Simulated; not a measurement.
## Run report: ZrOs, single-point calculation

System: ZrOs (P4/mmm, 2 atoms in the cell).
Method: DFT, r2SCAN, plane waves, PAW, no spin polarisation.

The structure derives from an entry of the Crystallography Open Database. Figures and captions count atoms from 1; the log counts them from 0 in places.

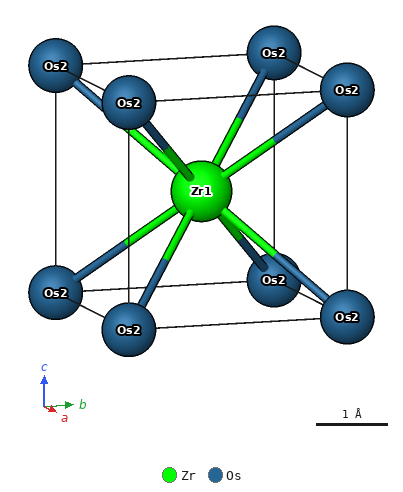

*The structure (ball-and-stick view of the cell of the calculation, seen slightly off an axis; atoms are numbered from 1 in the order of the input).*

Near neighbours in the crystal (not all of them lie inside the picture): Zr has 8 Os at 2.83 Å; Os has 8 Zr at 2.83 Å.

Input:
```yaml
crystal:
  lattice:
    - [3.2401996481, 0.0, 0.0]
    - [0.0, 3.2729289375, 0.0]
    - [0.0, 0.0, 3.2729289375]
  atoms:
    - { symbol: Zr, position: [0.5, 0.5, 0.5] }
    - { symbol: Os, position: [0.0, 0.0, 0.0] }
basis:
  ecutwfc: 500
kpoints:
  mp_grid: { grid: [18, 18, 18] }
hamiltonian:
  xc: r2scan
scf:
  occupations: { method: gaussian, width: 0.15 }
  mixing: { preconditioner: local_kerker }
output:
  forces: true
  eigenvalues: true
  stress: true
```

Run as:
```bash
dft run input.yaml --threads 1 --pin off --max-ram 2560MiB --backend cpu --events-out ev --progress --plain --runs-dir out
```

Output:
```
Engine: dft, aarch64-unknown-linux-gnu
Pseudopotentials: kind: paw
Pseudopotential: Zr, paw, valence charge 12, recommended cutoff 500 eV (meta_gga), Zr.paw
Pseudopotential: Os, paw, valence charge 16, recommended cutoff 500 eV (meta_gga), Os.paw
Functional definition: r2SCAN
  parameter k0 = 0.174
  parameter k1 = 0.065
  parameter a1 = 4.9479
  exchange = r2scan_x(k0 = k0, k1 = k1, a1 = a1)
  correlation = r2scan_c
Crystal: 2 atoms, lattice volume = 34.709 Å³
Basis set: ecut = 500 eV, 895 PW (Γ), exchange–correlation on 96×96×96 points (64 copies of the dense FFT grid, shifted against one another)
Bands: 18, of which v1, the nominal top of the filled ones, is band 14 counted from 1 (13 counted from 0)
Symmetry: 16 space group operations
Space group: P4/mmm (ITA 123), of the structure as read, at distance tolerance 3.3e-5 Å
k-points: 550 of 5832
Non-local potential: Zr, projectors of the file, l = 0: 3, l = 1: 2, l = 2: 2, l = 3: 2
Non-local potential: Os, projectors of the file, l = 0: 3, l = 1: 2, l = 2: 2, l = 3: 1
PAW form: soft (Blöchl's): semilocal exchange-correlation on the pseudo side does not see the compensation charge
PAW frozen core: Zr, regenerated for the run's functional (the file was generated under x = pbe(κ = 0.804, μ = 0.2195149727645171), c = pbe(β = 0.06672455060314922))
PAW frozen core: Os, regenerated for the run's functional (the file was generated under x = pbe(κ = 0.804, μ = 0.2195149727645171), c = pbe(β = 0.06672455060314922))
PAW one-centre angular grid: Zr, 590 points (default); XC on 160 Gauss nodes
PAW one-centre angular grid: Os, 590 points (default); XC on 160 Gauss nodes
Initial density: superposition of atomic densities (neutral atoms: chi_scale 0, normalization atom), corrected by the library's trained network
Initial wavefunctions: pseudopotential atomic-orbital guess
Functional: x = r2scan, c = r2scan; τ floored in thin density (d = 2e-4 eV/Å³)
SCF iter   1: F=—  HF=-15593.900783 eV  |F-HF|=—  |Δ(HF+E_count)|=         —  Δρ=1.97e-2  dr2=2.62e-1  dr2_τ=7.35e-2  ethr=1.77e-3  ⟨swp⟩=4.0  Hψ=39794  notcnv=0
SCF iter   2: F=—  HF=-15593.911598 eV  |F-HF|=—  |Δ(HF+E_count)|=   1.08e-2  Δρ=5.61e-3  dr2=5.98e-3  dr2_τ=2.03e-2  ethr=9.34e-4  ⟨swp⟩=2.0  Hψ=16191  notcnv=0
SCF iter   3: F=—  HF=-15593.914459 eV  |F-HF|=—  |Δ(HF+E_count)|=   2.86e-3  Δρ=3.09e-3  dr2=1.87e-3  dr2_τ=1.93e-4  ethr=2.14e-5  ⟨swp⟩=2.0  Hψ=16893  notcnv=0
SCF iter   4: F=—  HF=-15593.914708 eV  |F-HF|=—  |Δ(HF+E_count)|=   2.49e-4  Δρ=9.01e-4  dr2=2.74e-4  dr2_τ=4.54e-5  ethr=6.66e-6  ⟨swp⟩=2.6  Hψ=16322  notcnv=0
SCF iter   5: F=—  HF=-15593.914689 eV  |F-HF|=—  |Δ(HF+E_count)|=   1.84e-5  Δρ=2.43e-4  dr2=1.87e-5  dr2_τ=5.10e-7  ethr=9.79e-7  ⟨swp⟩=2.6  Hψ=14961  notcnv=0
SCF iter   6: F=—  HF=-15593.914677 eV  |F-HF|=—  |Δ(HF+E_count)|=   1.21e-5  Δρ=1.97e-5  dr2=1.21e-7  dr2_τ=1.04e-8  ethr=6.69e-8  ⟨swp⟩=2.5  Hψ=15254  notcnv=0
SCF iter   7: F=-15593.914677 eV  HF=-15593.914677 eV  |F-HF|=5.63e-9  |Δ(HF+E_count)|=   2.34e-8  Δρ=3.82e-6  dr2=8.33e-9  dr2_τ=5.25e-10  ethr=3.57e-10  ⟨swp⟩=4.1  Hψ=33745  notcnv=0
SCF 1 converged in 7 iterations: F = -15593.914677 eV  dr2 = 8.33e-9
  greatest PAW one-centre occupation: 1.000 electrons in one spin orbital (limit 2), on the Os atom at site 1 (counted from 0), in its partial waves of l = 0
```

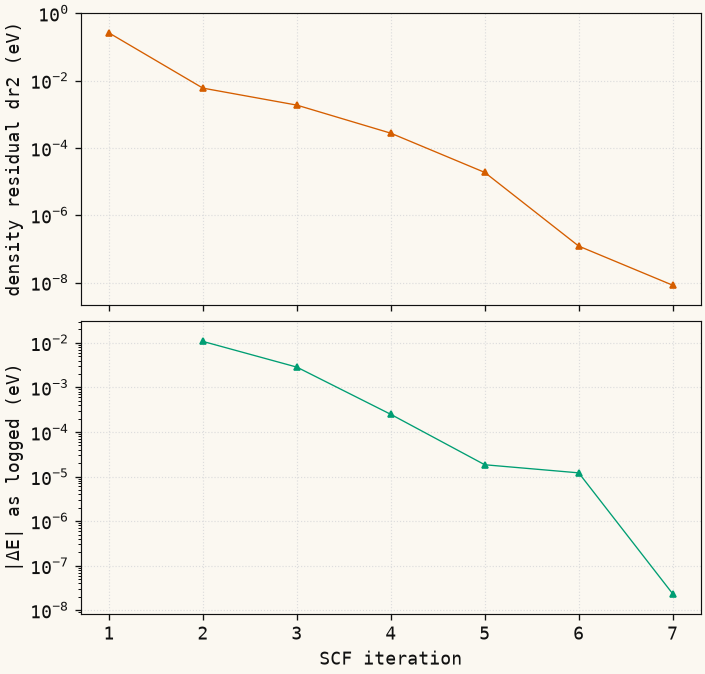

*Convergence of the self-consistent field: density residual dr2 and size of the energy change against the SCF iteration.*

The residual falls at every step.

```
SCF converged after 7 iterations
Free energy (F): -15593.914677 eV
Harris-Foulkes:  -15593.914677 eV  (|F-HF|=5.63e-9)
Internal energy: -15593.910336 eV  (E = F + TS)
E sigma→0 (E₀):  -15593.912506 eV
Entropy (-TS):   -0.004342 eV (-2.171 meV/atom)
Fermi energy:    19.832718 eV
--- Per-component energies (eV) ---
  E_band       = -207.485275
  E_kinetic    = 899.067574
  E_local      = -1539.887727  (includes V_loc(G=0)·N_el)
  E_nonlocal   = 76.845402
  E_hartree    = 574.971688
  E_xc         = -409.953442
  E_vxc        = -527.040052  (∫ρ·V_xc dr)
  E_paw        = -12009.738613  (= ΣΔE_a)
  E_vpaw       = -297.330677  (= ΣTr[D̂ρ^β])
  E_aug_tail   = -0.000145  (compensation charges beyond the density's cutoff)
  E_vtau       = 30.914207  (kinetic-family band-sum trace: ∫τ·v_τ [+ j·A + Jᵃ·Aᵃ] dr)
  E_ewald      = -3184.665317
  E_core_change = -0.549754  (= ΣΔE_core)
  E_smearing   = -0.004342  (= −TS)
  E_closure    = 0.000000  (closes the sum)
  Σ components = -15593.914677   (vs F -15593.914677, Δ=0.00e0)
--- Forces (eV/Å), atoms counted from 1 ---
  atom   1  Zr    -0.00000000     0.00000000     0.00000000
  atom   2  Os     0.00000000     0.00000000     0.00000000
  max |Σ_I F_I| component: 6.31e-30 eV/Å
--- Stress (GPa, compression-positive) ---
        4.058952       0.000000       0.000000
        0.000000       1.343152       0.000000
        0.000000       0.000000       1.343152
  P = ⅓ Tr σ = 2.2484 GPa (22.484 kbar)
--- Band table (eV; the first three rows and the last of 550) ---
  k-point 0: bands = ["-68.0420", "-30.6451", "-26.8464", "-26.8464", "-26.8283", "-7.7951", "-7.7951", "-7.7806", "11.4470", "14.4690", "14.4954", "18.0527", "18.1562", "18.1562", "22.1947", "22.3490", "25.2746", "25.2746"]
  k-point 1: bands = ["-68.0419", "-30.6446", "-26.8480", "-26.8461", "-26.8280", "-7.8119", "-7.7947", "-7.7801", "11.5179", "14.5146", "14.5385", "18.0441", "18.1469", "18.1772", "22.1180", "22.3593", "24.9582", "24.9688"]
  k-point 2: bands = ["-68.0417", "-30.6430", "-26.8525", "-26.8452", "-26.8272", "-7.8603", "-7.7937", "-7.7790", "11.7271", "14.6189", "14.6939", "18.0207", "18.1216", "18.2389", "21.8577", "22.4259", "24.2624", "24.3086"]
  k-point 549: bands = ["-68.0338", "-30.5175", "-26.9142", "-26.9142", "-26.9074", "-8.2278", "-8.1949", "-8.1949", "16.6740", "16.6740", "16.7172", "17.5583", "17.5583", "17.6292", "20.6153", "20.6950", "24.0666", "25.3814"]
```

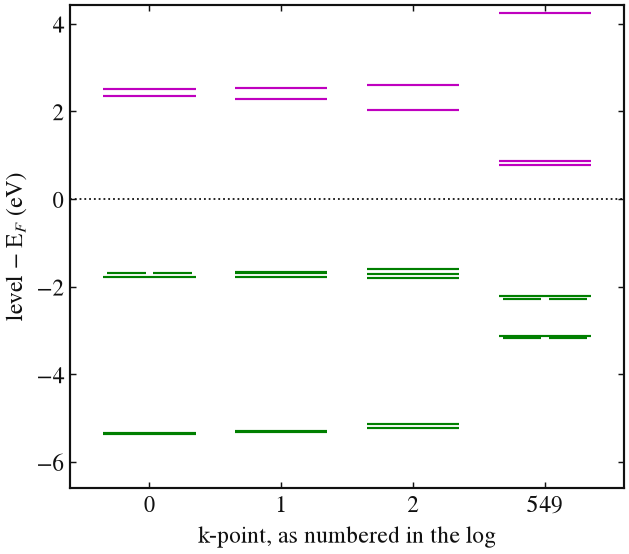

*Kohn–Sham levels near the Fermi level (dotted) at the few k-points that the log prints; levels within 0.02 eV of each other stand side by side.*

The system is metallic on the full mesh.

Key numbers:

```csv
quantity,value
outcome,converged
space group (tolerance 0.01 Å),P4/mmm (123)
electrons treated,28
free energy,−15593.9147 eV
Fermi energy,19.833 eV
gap on the k-point mesh,none (metallic)
pressure,2.25 GPa
largest force (length of the vector),under 0.001 eV/Å
hardware,"1 thread of Arm Neoverse V2, 24 GiB of memory available, shared host"
wall time,31 s
peak memory,0.65 GiB
```

Notes:

Settings chosen away from the usual ones: scf.mixing.preconditioner set to local_kerker. Spin–orbit coupling is left out, which matters for Os.
